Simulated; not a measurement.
# Spin-resolved density of states of Tl₂NiF₄ monolayer

Tl₂NiF₄ monolayer, with a = 4.052 Å in the plane. Computed with PBEsol+U (a plane-wave cutoff of 420 eV and 10 × 10 × 1 k-points). An effective U acts on Ni d (6.2 eV). Moments: Ni 1.7 μB, on a single atom of the cell; whether another order lies lower isn't shown here. The curves are smoothed (Gaussian, σ = 0.13 eV).

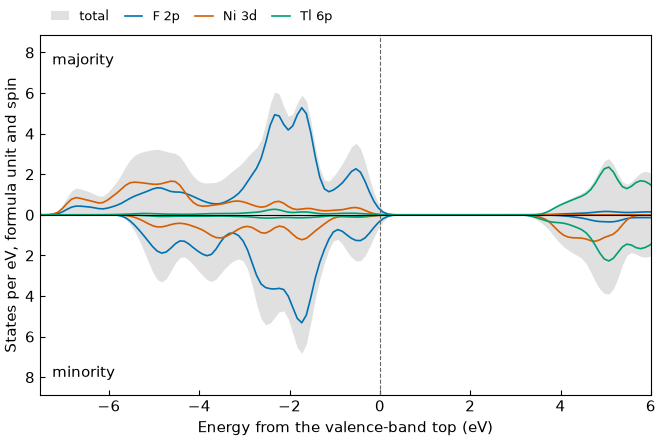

Filled majority states outnumber filled minority ones by 2.00 per formula unit: that is the net spin moment in μB. The gap is 3.4 eV wide, both spins counted. Averaged over filled and empty states, the Ni 3d states of the two spins are centred at −4.6 and −0.4 eV, an exchange splitting of 4.2 eV, to which U adds.

Spin–orbit coupling is left out. It splits the 6p states of Tl by over 1 eV, which narrows such gaps, often by several tenths of an eV.

The run (SCF, states at listed k-points, fields at the nuclei and DOS, PBEsol+U, spin-polarised, Tl2NiF4, 7 atoms, k-mesh 10×10×1, cutoff 420 eV) took 37 s on 4 threads of Arm Neoverse V2, shared host.
